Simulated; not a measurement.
# MoSi₂: density of states by element and shell

MoSi₂ (space group I4/mmm, No. 139), a = 3.200 Å and c = 7.861 Å. Computed with PBE (a plane-wave cutoff of 420 eV and 18 × 18 × 18 k-points); the density of states was taken on 24 × 24 × 24 k-points. Zero is the Fermi level. Much of the empty weight without a curve is what the projection leaves unassigned; the run counts them as Mo 5p, though other empty shells have a part in them.

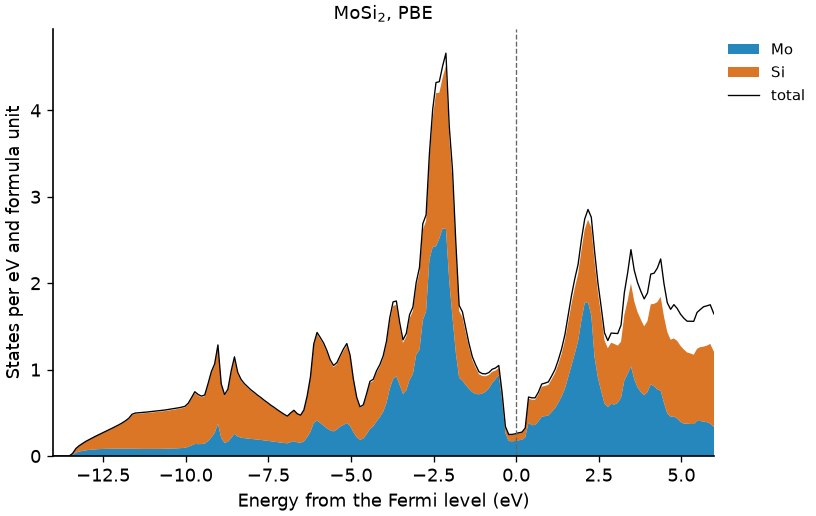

At the Fermi level lie 0.26 states per eV and formula unit, mainly Mo 4d (68 %) with Si 3p (29 %). From the Fermi level filled states run without a break down to −13.4 eV; the lowest 1 eV of this range is a mix of Si 3s (53 %), Mo 5s (34 %) and Si 3p (12 %). The tallest filled peak in the plot stands near −2.1 eV and is a mix of Mo 4d (54 %) and Si 3p (39 %).

Measured cost: 24 s on 4 threads of Intel Xeon at 2.50GHz (Skylake/Cascade Lake), shared host (SCF and DOS, PBE, Si2Mo, 3 atoms, k-mesh 18×18×18, cutoff 420 eV, dense mesh 24×24×24).
